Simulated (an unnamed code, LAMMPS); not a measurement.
# Settings and their price: liquid 52SiO2-48Li2O (mol %) at 2550 K (69 atoms)

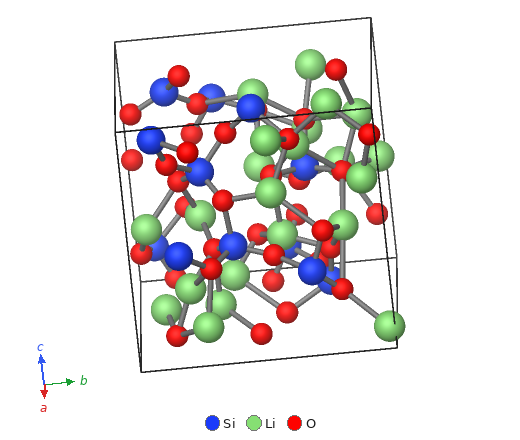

The cell (silicon blue, lithium green, oxygen red). Bonds to atoms that aren't drawn are left out.

Density of this cell: 2.33 g/cm³. The cell holds 69 atoms: 12 Si, 22 Li and 35 O. Its edges and angles: a = 9.078 Å, b = 9.078 Å, c = 9.078 Å, α = 90.0°, β = 90.0°, γ = 90.0°. 69 atoms (12 Si, 22 Li, 35 O) placed at random at 2.33 g/cm³, melted at 4000 K for 10 ps at fixed volume with the Morse and Coulomb pair potential with partial charges (Pedone, Malavasi, Menziani, Cormack and Segre, J. Phys. Chem. B 110, 11780 (2006)). Snapshot at the end of a hold of 10 ps at 2550 K and fixed volume.

Geometry: as built.

Reference run: Kohn-Sham DFT, PBE, PAW (set soft_2), plane waves (unnamed code), cutoff 420 eV, Γ point, gaussian smearing of 0.05 eV.

- r.m.s. force component: 3.236 eV/Å
- pressure: 12.5 GPa
- gap (highest filled to lowest empty level): 1.698 eV
- SCF cycles: 11
- time: 14 s on 4 threads of Arm Neoverse N1, shared host

Variants, in no order:
A. functional r2SCAN (500 eV)
B. cutoff 200 eV
C. support functions low

Q: Order the variants from the smallest to the largest r.m.s. change of the forces.

C, A, B.

```
                      variant  Δ force, r.m.s. (meV/Å)  share of r.m.s. force (%)
     C. support functions low                    0.796                     0.0246
A. functional r2SCAN (500 eV)                      179                       5.52
             B. cutoff 200 eV                      466                       14.4
```

[Logs are printed without paths, hosts, clocks, repeated set-up lines and the standing remarks that a program may print on its own settings, such as how far it seeks lower states.]

[Hosts, paths, dates, database ids (printed as entryN), source tags and the programs' standing remarks are cut or masked in the printed files.]
